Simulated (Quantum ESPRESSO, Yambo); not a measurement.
# InP (F-43m): Bethe-Salpeter spectra with Yambo, part 2 of 3

Wanted: excitons and ε₂ of InP (F-43m).

Quantum ESPRESSO 7.5 and Yambo 5.3.0; PBE and many-body steps on it, plane waves. Known limits of the many-body steps: not at the basis limit; mesh may overstate the screening; coarse k mesh; bindings not settled in the k mesh.

So far. Step 4 (Screening and self-energy, 4×4×4 mesh, 174 bands …): The gap on the mesh goes from 0.68 eV to 1.36 eV, a correction of +0.68 eV. Step 5 (Excitons): The lowest state lies at 1.289 eV, 0.074 eV under the direct gap.

The database entry behind the starting cell differs from later determinations by our own check (0.1 to 0.3 % short, probably kX units), so it need not match the best structure at ambient conditions.

## Step 6: Levels from G0W0

This step: Bethe-Salpeter equation on PBE with G0W0 levels with spin-orbit coupling, plane waves, norm-conserving pseudopotentials.

bse4.in reads:

```
optics
bss
bse
em1s
dipoles
rim_cut
RandQpts= 1000000
RandGvec= 1 RL
Chimod= "HARTREE"
BSKmod= "SEX"
BSEmod= "resonant"
BSSmod= "d"
BSENGexx= 30 Ry
BSENGBlk= 6 Ry
% BSEQptR
 1 | 1 |
%
% BSEBands
 21 | 30 |
%
% BEnRange
 0 | 5 | eV
%
% BDmRange
 0.1 | 0.1 | eV
%
BEnSteps= 101
% BLongDir
 1 | 0 | 0 |
%
% BndsRnXs
 1 | 94 |
%
NGsBlkXs= 6 Ry
% LongDrXs
 1 | 1 | 1 |
%
KfnQPdb= "E < ./gw1/ndb.QP"
WRbsWF
```

Run with:

```bash
$ OMP_NUM_THREADS=1 mpirun -n 4 yambo -F bse4.in -J bse4,bse3_W -C bse4 > bse4.log
```

The program printed:

```text
 Yambo, version 5.3.0

 [02] CORE Variables Setup
 =========================

  [... cell, symmetries and grids as in the set-up ...]

  [02.05] Energies & Occupations
  ==============================

  [X] === General ===
  [X] Electronic Temperature                        :  0.000000  0.000000 [eV K]
  [X] Bosonic    Temperature                        :  0.000000  0.000000 [eV K]
  [X] Finite Temperature mode                       : no
  [X] El. density                                   :  0.51656E+24 [cm-3]
  [X] Fermi Level                                   :  8.349752 [eV]

  [X] === Gaps and Widths ===
  [X] Conduction Band Min                           :  0.680775 [eV]
  [X] Valence Band Max                              :  0.000000 [eV]
  [X] Filled Bands                                  :  26
  [X] Empty Bands                                   :   27  174
  [X] Direct Gap                                    :  0.680775 [eV]
  [X] Direct Gap localized at k                     :  1
  [X] Indirect Gap                                  :  0.680775 [eV]
  [X] Indirect Gap between kpts                     :  1  1
  [X] Last valence band width                       :  2.878446 [eV]
  [X] 1st conduction band width                     :  3.579530 [eV]

 [03] Transferred momenta grid and indexing
 ==========================================

 IBZ Q-points                                      :   8
 BZ  Q-points                                      :   64

 K/Q-points units:
 rlu = crystal or reduced units; cc = cartesian coordinates; iku = interal k-units

 Q [1]          [rlu]:  0.000000  0.000000  0.000000
 Q [2]          [rlu]:  0.54193E-16  0.26437E-16  0.25000
 Q [3]          [rlu]: -0.10839E-15 -0.52875E-16 -0.50000
[...]
[K+QP] Conduction Band Min                        :  1.362355 [eV]
  [K+QP] Valence Band Max                           : -0.112018E-4 [eV]
  [K+QP] Filled Bands                               :  26
  [K+QP] Empty Bands                                :   27  174
  [K+QP] Direct Gap                                 :  1.362366 [eV]
  [K+QP] Direct Gap localized at k                  :  1
  [K+QP] Indirect Gap                               :  1.362366 [eV]
  [K+QP] Indirect Gap between kpts                  :  1  1
  [K+QP] Last valence band width                    :  3.045078 [eV]
  [K+QP] 1st conduction band width                  :  3.368617 [eV]

  [coarse-grid] Minimum Bare Gap        [ev]:  0.680775
  [coarse-grid] Minimum Gap Correction  [ev]:  0.681591

  Eqp @ K [1]
  -114.9715 -114.9715  -78.0788  -78.0788  -71.4341  -71.4341  -71.4341  -71.4341
  -14.67333 -14.67333 -14.67333 -14.67333 -13.89085 -13.89085 -13.78828 -13.78828
   -13.7883     -13.7883     -11.5495     -11.5495    -0.992379E-1 -0.992470E-1   0.00000    -0.874096E-5
[...]
Eqp @ K [2]
[...]
Eqp @ K [3]
[...]
Eqp @ K [4]
[...]
Eqp @ K [5]
[...]
[... 2 further k-points ...]
  Eqp @ K [8]
[...]
12.88597  12.95490  15.30765  15.32178  17.43613  17.65555  18.18093  18.19702
   18.23392  18.39700  18.42966  18.43022  19.35494  19.35514  19.82790  19.84605

 [06] Dipoles
 ============

  [06.01] Setup: observables and procedures
  =========================================

  [WARNING] [r,Vnl^pseudo] included in position and velocity dipoles.

  [WARNING] In case H contains other non local terms, these are neglected

 [07] Static Dielectric Matrix
 =============================

    [08.01.05.02] Main kernel loop
    ==============================

    [08.01.05.03] Wave-Function Phases
    ==================================

    [BSE] WF phases found       :  36.66667 [o/o]

   [08.01.06] BSE solver(s) @q1
   ============================

   [08.01.07] Diago Solver @q1
   ===========================

 [11] Game Over & Game summary
```

This step gave:

```yaml
transitions_in_the_window: 1536
direct_gap_of_the_transition_levels: 1.362 eV
lowest_state: 1.290 eV
first_strong_exciton_over_a_fiftieth_of_the_strongest_listed: 1.306 eV
binding_of_the_lowest_state_below_the_direct_gap: 0.07246 eV
coulomb_term_of_one_mesh_cell: 0.06792 eV
```

The binding is 1.1 times the screened Coulomb term of one mesh cell (0.07 eV), so it is not shown settled.

The lowest state lies at 1.290 eV, 0.072 eV under the direct gap.

The ε₂ has structure finer than the step of the table below, so its rows give means over 0.25 eV, whole bins alone (the curve runs from 0 to 5 eV). Peaks (eV: height): BSE 1.350: 96.3, 2.950: 79.7, 4.550: 44.8; no electron-hole interaction 1.350: 85.9, 3.100: 62.4, 4.950: 55.8.

Field along x; broadening 0.1 eV; transition window only. Limits: finite bands, cutoff and mesh; mesh may overstate the screening; coarse k mesh; exciton not shown settled in the k mesh. Table of ε₂ by photon energy; means over each step:

| photon energy (eV) | BSE | no electron-hole interaction |
| --- | --- | --- |
| 0.25 | 1.17 | 0.961 |
| 0.50 | 1.89 | 1.51 |
| 0.75 | 3.69 | 2.82 |
| 1.00 | 11.3 | 7.61 |
| 1.25 | 63.9 | 45.0 |
| 1.50 | 45.7 | 51.6 |
| 1.75 | 8.57 | 9.40 |
| 2.00 | 4.09 | 3.73 |
| 2.25 | 3.77 | 2.83 |
| 2.50 | 6.70 | 3.64 |
| 2.75 | 31.7 | 9.45 |
| 3.00 | 58.5 | 45.1 |
| 3.25 | 15.8 | 37.2 |
| 3.50 | 4.86 | 8.29 |
| 3.75 | 3.09 | 3.53 |
| 4.00 | 3.70 | 3.10 |
| 4.25 | 10.4 | 5.36 |
| 4.50 | 37.7 | 20.2 |
| 4.75 | 32.1 | 35.9 |

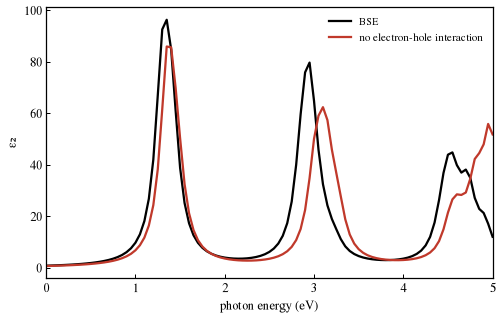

ε₂ against photon energy.

## Step 7: Beyond Tamm-Dancoff

This step: Bethe-Salpeter equation on PBE with a scissors shift with spin-orbit coupling, plane waves, norm-conserving pseudopotentials.

bse5.in, as its differences from bse4.in of step 6:

```diff
@@ -10,3 +10,3 @@
 BSKmod= "SEX"
-BSEmod= "resonant"
+BSEmod= "coupling"
 BSSmod= "d"
@@ -18,3 +18,3 @@
 % BSEBands
- 21 | 30 |
+ 23 | 30 |
 %
@@ -37,3 +37,5 @@
 %
-KfnQPdb= "E < ./gw1/ndb.QP"
+% KfnQP_E
+ 0.682 | 1.0 | 1.0 |
+%
 WRbsWF
```

Run with:

```bash
$ OMP_NUM_THREADS=1 mpirun -n 4 yambo -F bse5.in -J bse5,bse3_W -C bse5 > bse5.log
```

The program printed:

```text
 Yambo, version 5.3.0

 [02] CORE Variables Setup
 =========================

  [... cell, symmetries and grids as in the set-up ...]

  [02.05] Energies & Occupations
  ==============================

  [X] === General ===
  [X] Electronic Temperature                        :  0.000000  0.000000 [eV K]
  [X] Bosonic    Temperature                        :  0.000000  0.000000 [eV K]
  [X] Finite Temperature mode                       : no
  [X] El. density                                   :  0.51656E+24 [cm-3]
  [X] Fermi Level                                   :  8.349752 [eV]

  [X] === Gaps and Widths ===
  [X] Conduction Band Min                           :  0.680775 [eV]
  [X] Valence Band Max                              :  0.000000 [eV]
  [X] Filled Bands                                  :  26
  [X] Empty Bands                                   :   27  174
  [X] Direct Gap                                    :  0.680775 [eV]
  [X] Direct Gap localized at k                     :  1
  [X] Indirect Gap                                  :  0.680775 [eV]
  [X] Indirect Gap between kpts                     :  1  1
  [X] Last valence band width                       :  2.878446 [eV]
  [X] 1st conduction band width                     :  3.579530 [eV]

 [03] Transferred momenta grid and indexing
 ==========================================

 IBZ Q-points                                      :   8
 BZ  Q-points                                      :   64

 K/Q-points units:
 rlu = crystal or reduced units; cc = cartesian coordinates; iku = interal k-units

 Q [1]          [rlu]:  0.000000  0.000000  0.000000
 Q [2]          [rlu]:  0.54193E-16  0.26437E-16  0.25000
 Q [3]          [rlu]: -0.10839E-15 -0.52875E-16 -0.50000
[...]
[K+QP] Valence Band Max                           :  0.000000 [eV]
  [K+QP] Filled Bands                               :  26
  [K+QP] Empty Bands                                :   27  174
  [K+QP] Direct Gap                                 :  1.362775 [eV]
  [K+QP] Direct Gap localized at k                  :  1
  [K+QP] Indirect Gap                               :  1.362775 [eV]
  [K+QP] Indirect Gap between kpts                  :  1  1
  [K+QP] Last valence band width                    :  2.878446 [eV]
  [K+QP] 1st conduction band width                  :  3.579530 [eV]

  [coarse-grid] Minimum Bare Gap        [ev]:  0.680775
  [coarse-grid] Minimum Gap Correction  [ev]:  0.682000

  Eqp @ K [1]
  -114.9712 -114.9712  -78.0785  -78.0785  -71.4338  -71.4338  -71.4338  -71.4338
  -14.67299 -14.67299 -14.67299 -14.67299 -13.89051 -13.89051 -13.78794 -13.78794
   -13.7879     -13.7879     -11.5492     -11.5492    -0.988963E-1 -0.988963E-1 -0.477223E-8 -0.266629E-8
[...]
Eqp @ K [2]
[...]
Eqp @ K [3]
[...]
Eqp @ K [4]
[...]
Eqp @ K [5]
[...]
[... 2 further k-points ...]
  Eqp @ K [8]
[...]
12.71685  12.78578  15.13853  15.15267  17.26701  17.48643  18.01182  18.02790
   18.06480  18.22788  18.26054  18.26110  19.18583  19.18602  19.65878  19.67693

 [06] Dipoles
 ============

  [06.01] Setup: observables and procedures
  =========================================

  [WARNING] [r,Vnl^pseudo] included in position and velocity dipoles.

  [WARNING] In case H contains other non local terms, these are neglected

 [07] Static Dielectric Matrix
 =============================

    [08.01.05.02] Main kernel loop
    ==============================

    [08.01.05.03] Wave-Function Phases
    ==================================

    [BSE] WF phases found       :  37.17448 [o/o]

   [08.01.06] BSE solver(s) @q1
   ============================

   [08.01.07] Diago Solver @q1
   ===========================

   [WARNING] Parallel non-herm diag not yet implemented. Switching to LK

 [11] Game Over & Game summary
```

This step gave:

```
transitions in the window                                      : 1024
direct gap of the transition levels                            : 1.363 eV
lowest state                                                   : 1.291 eV
first strong exciton (over a fiftieth of the strongest listed) : 1.308 eV
binding of the lowest state below the direct gap               : 0.07165 eV
Coulomb term of one mesh cell                                  : 0.06792 eV
```

The binding is 1.1 times the screened Coulomb term of one mesh cell (0.07 eV), so it is not shown settled.

The lowest state lies at 1.291 eV, 0.072 eV under the direct gap.

The ε₂ has structure finer than the step of the table below, so its rows give means over 0.25 eV, whole bins alone (the curve runs from 0 to 5 eV). Peaks (eV: height): BSE 1.300: 82.2, 2.900: 82.3, 4.550: 50.8; no electron-hole interaction 1.350: 73.3, 3.050: 64.3.

Field along x; broadening 0.1 eV; transition window only. Limits: finite bands, cutoff and mesh; mesh may overstate the screening; coarse k mesh; exciton not shown settled in the k mesh. The ε₂ by photon energy; means over each step:

| photon energy (eV) | BSE | no electron-hole interaction |
| --- | --- | --- |
| 0.25 | 0.452 | 0.359 |
| 0.50 | 1.13 | 0.881 |
| 0.75 | 2.69 | 1.99 |
| 1.00 | 9.37 | 6.03 |
| 1.25 | 53.6 | 38.2 |
| 1.50 | 23.8 | 32.7 |
| 1.75 | 5.11 | 5.70 |
| 2.00 | 2.97 | 2.68 |
| 2.25 | 3.35 | 2.38 |
| 2.50 | 7.25 | 3.62 |
| 2.75 | 38.9 | 11.3 |
| 3.00 | 52.6 | 50.7 |
| 3.25 | 11.8 | 30.9 |
| 3.50 | 3.98 | 6.50 |
| 3.75 | 2.78 | 3.15 |
| 4.00 | 3.58 | 2.99 |
| 4.25 | 10.9 | 5.73 |
| 4.50 | 40.4 | 20.8 |
| 4.75 | 26.0 | 37.6 |

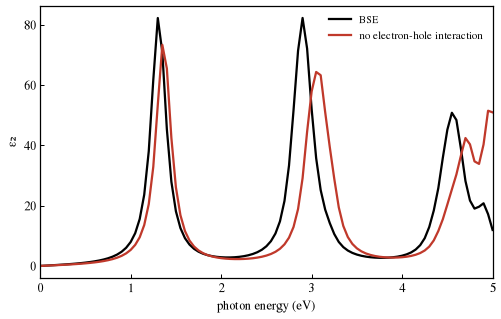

ε₂ against photon energy.

## Step 8: Finite momentum (q 2)

bse6.in reads:

```
optics
bss
bse
em1s
dipoles
rim_cut
RandQpts= 1000000
RandGvec= 1 RL
Chimod= "HARTREE"
BSKmod= "SEX"
BSEmod= "resonant"
BSSmod= "d"
BSENGexx= 30 Ry
BSENGBlk= 6 Ry
% BSEQptR
 2 | 2 |
%
% BSEBands
 21 | 30 |
%
% BEnRange
 0 | 4 | eV
%
% BDmRange
 0.1 | 0.1 | eV
%
BEnSteps= 81
% BLongDir
 1 | 0 | 0 |
%
% BndsRnXs
 1 | 94 |
%
NGsBlkXs= 6 Ry
% LongDrXs
 1 | 1 | 1 |
%
% KfnQP_E
 0.682 | 1.0 | 1.0 |
%
WRbsWF
```

Run with:

```bash
$ OMP_NUM_THREADS=1 mpirun -n 4 yambo -F bse6.in -J bse6,bse3_W -C bse6 > bse6.log
```

The program printed:

```text
 Yambo, version 5.3.0

 [02] CORE Variables Setup
 =========================

  [... cell, symmetries and grids as in the set-up ...]

  [02.05] Energies & Occupations
  ==============================

  [X] === General ===
  [X] Electronic Temperature                        :  0.000000  0.000000 [eV K]
  [X] Bosonic    Temperature                        :  0.000000  0.000000 [eV K]
  [X] Finite Temperature mode                       : no
  [X] El. density                                   :  0.51656E+24 [cm-3]
[...]
18.06480  18.22788  18.26054  18.26110  19.18583  19.18602  19.65878  19.67693

 [06] Dipoles
 ============

  [06.01] Setup: observables and procedures
  =========================================

  [WARNING] [r,Vnl^pseudo] included in position and velocity dipoles.

  [WARNING] In case H contains other non local terms, these are neglected

 [07] Static Dielectric Matrix
 =============================

    [08.01.05.02] Main kernel loop
    ==============================

   [08.01.06] BSE solver(s) @q2
   ============================

   [08.01.07] Diago Solver @q2
   ===========================

 [11] Game Over & Game summary
```

Numbers from this step:

* transitions in the window: 1536
* lowest state: 1.827 eV
* first strong exciton (over a fiftieth of the strongest listed): 1.926 eV

The lowest state lies at 1.827 eV.

The ε₂ has structure finer than the step of the table below, so its rows give means over 0.2 eV, whole bins alone (the curve runs from 0 to 4 eV). Peaks (eV: height): BSE 3.85: 3.14; no electron-hole interaction 3.90: 2.18.

Longitudinal response along q; broadening 0.1 eV; transition window only; momentum transfer q number 2. Limits: finite bands, cutoff and mesh; mesh may overstate the screening; coarse k mesh; exciton not shown settled in the k mesh. Table of ε₂ by photon energy; means over each step:

| photon energy (eV) | BSE | no electron-hole interaction |
| --- | --- | --- |
| 0.2 | 0.0289 | 0.0254 |
| 0.4 | 0.0315 | 0.0275 |
| 0.6 | 0.0344 | 0.0298 |
| 0.8 | 0.0378 | 0.0325 |
| 1.0 | 0.0417 | 0.0356 |
| 1.2 | 0.0465 | 0.0393 |
| 1.4 | 0.0522 | 0.0437 |
| 1.6 | 0.0596 | 0.0492 |
| 1.8 | 0.0702 | 0.0565 |
| 2.0 | 0.0848 | 0.0679 |
| 2.2 | 0.114 | 0.0877 |
| 2.4 | 0.210 | 0.162 |
| 2.6 | 0.196 | 0.162 |
| 2.8 | 0.177 | 0.131 |
| 3.0 | 0.224 | 0.154 |
| 3.2 | 0.336 | 0.207 |
| 3.4 | 0.685 | 0.341 |
| 3.6 | 2.07 | 0.862 |
| 3.8 | 3.00 | 1.88 |

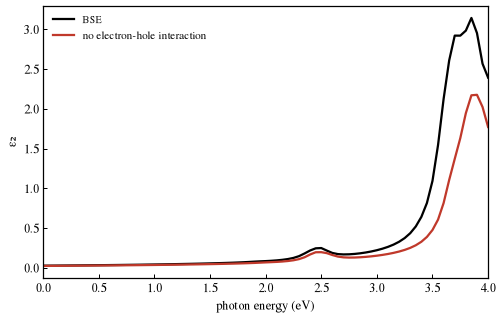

ε₂ against photon energy.

## Step 9: Finite momentum (q 3)

bse7.in, as its differences from bse6.in of step 8:

```diff
@@ -15,3 +15,3 @@
 % BSEQptR
- 2 | 2 |
+ 3 | 3 |
 %
```

Run with:

```bash
$ OMP_NUM_THREADS=1 mpirun -n 4 yambo -F bse7.in -J bse7,bse3_W -C bse7 > bse7.log
```

The program printed:

```text
 Yambo, version 5.3.0

 [02] CORE Variables Setup
 =========================

  [... cell, symmetries and grids as in the set-up ...]

  [02.05] Energies & Occupations
  ==============================

  [X] === General ===
  [X] Electronic Temperature                        :  0.000000  0.000000 [eV K]
  [X] Bosonic    Temperature                        :  0.000000  0.000000 [eV K]
  [X] Finite Temperature mode                       : no
  [X] El. density                                   :  0.51656E+24 [cm-3]
[...]
18.06480  18.22788  18.26054  18.26110  19.18583  19.18602  19.65878  19.67693

 [06] Dipoles
 ============

  [06.01] Setup: observables and procedures
  =========================================

  [WARNING] [r,Vnl^pseudo] included in position and velocity dipoles.

  [WARNING] In case H contains other non local terms, these are neglected

 [07] Static Dielectric Matrix
 =============================

    [08.01.05.02] Main kernel loop
    ==============================

   [08.01.06] BSE solver(s) @q3
   ============================

   [08.01.07] Diago Solver @q3
   ===========================

 [11] Game Over & Game summary
```

This step gave:

```
transitions in the window                                      : 1536
lowest state                                                   : 2.069 eV
first strong exciton (over a fiftieth of the strongest listed) : 2.100 eV
```

The lowest state lies at 2.069 eV.

## Step 10: RPA with local fields (no direct term)

bse8.in reads:

```
optics
bss
bse
em1s
dipoles
rim_cut
RandQpts= 1000000
RandGvec= 1 RL
Chimod= "HARTREE"
BSKmod= "HARTREE"
BSEmod= "resonant"
BSSmod= "h"
BSENGexx= 30 Ry
BSENGBlk= 6 Ry
% BSEQptR
 1 | 1 |
%
% BSEBands
 21 | 34 |
%
% BEnRange
 0 | 6 | eV
%
% BDmRange
 0.1 | 0.1 | eV
%
BEnSteps= 121
% BLongDir
 1 | 0 | 0 |
%
% BndsRnXs
 1 | 94 |
%
NGsBlkXs= 6 Ry
% LongDrXs
 1 | 1 | 1 |
%
% KfnQP_E
 0.682 | 1.0 | 1.0 |
%
BSHayTrs= -0.02
```

Run with:

```bash
$ OMP_NUM_THREADS=1 mpirun -n 4 yambo -F bse8.in -J bse8,bse3_W -C bse8 > bse8.log
```

The program printed:

```text
 Yambo, version 5.3.0

 [02] CORE Variables Setup
 =========================

  [... cell, symmetries and grids as in the set-up ...]

  [02.05] Energies & Occupations
  ==============================

  [X] === General ===
  [X] Electronic Temperature                        :  0.000000  0.000000 [eV K]
  [X] Bosonic    Temperature                        :  0.000000  0.000000 [eV K]
  [X] Finite Temperature mode                       : no
  [X] El. density                                   :  0.51656E+24 [cm-3]
[...]
===========================

  [08.02] BSE solver(s) @q1
  =========================

  [08.03] Haydock Solver in the optics basis @q1 using the hermitian scheme
  =========================================================================

  Accuracy (requested)      : -0.020000 [o/o]

  [WARNING] [EPS_extend] Possible inaccuracy in the EPS prolungation

  [WARNING] [EPS_extend] Possible inaccuracy in the EPS prolungation

  [WARNING] [EPS_extend] Possible inaccuracy in the EPS prolungation

  [WARNING] [EPS_extend] Possible inaccuracy in the EPS prolungation

  [WARNING] [EPS_extend] Possible inaccuracy in the EPS prolungation
  Iterations                :   53

 [11] Game Over & Game summary
```

Numbers from this step:

```yaml
transitions_in_the_window: 3072
direct_gap_of_the_transition_levels: 1.363 eV
```

The ε₂ has structure finer than the step of the table below, so its rows give means over 0.25 eV, whole bins alone (the curve runs from 0 to 6 eV). Peaks (eV: height): BSE 1.400: 86.0, 3.100: 64.7, 5.050: 53.5; no electron-hole interaction 1.350: 85.9, 3.050: 64.6, 4.950: 54.9.

Field along x; broadening 0.1 eV; transition window only. Limits: finite bands, cutoff and mesh; mesh may overstate the screening; coarse k mesh. ε₂ against photon energy; means over each step:

| photon energy (eV) | BSE | no electron-hole interaction |
| --- | --- | --- |
| 0.25 | 0.927 | 0.971 |
| 0.50 | 1.44 | 1.52 |
| 0.75 | 2.64 | 2.83 |
| 1.00 | 6.83 | 7.62 |
| 1.25 | 39.0 | 45.0 |
| 1.50 | 56.4 | 51.7 |
| 1.75 | 10.5 | 9.45 |
| 2.00 | 3.90 | 3.80 |
| 2.25 | 2.84 | 2.96 |
| 2.50 | 3.53 | 4.00 |
| 2.75 | 8.69 | 11.6 |
| 3.00 | 41.7 | 50.9 |
| 3.25 | 42.3 | 31.1 |
| 3.50 | 8.45 | 6.68 |
| 3.75 | 3.42 | 3.33 |
| 4.00 | 2.66 | 3.17 |
| 4.25 | 3.75 | 5.95 |
| 4.50 | 11.1 | 21.2 |
| 4.75 | 25.3 | 39.0 |
| 5.00 | 40.4 | 43.1 |
| 5.25 | 26.3 | 17.6 |
| 5.50 | 8.63 | 6.42 |
| 5.75 | 5.77 | 8.07 |

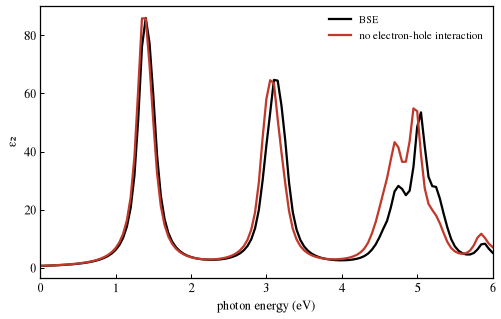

ε₂ against photon energy.

[end of part 2 of 3]

[Paths, hosts, dates, memory and timing lines, banners, echoed tables and standing remarks are left out of the program output.]

[Logs are printed without paths, hosts, clocks, repeated set-up lines and the standing remarks that a program may print on its own settings, such as how far it seeks lower states.]

[Runs of the session that timed out or met a known fault of the program may be left out.]

[Hosts, paths, dates, database ids (printed as entryN), source tags and the programs' standing remarks are cut or masked in the printed files.]
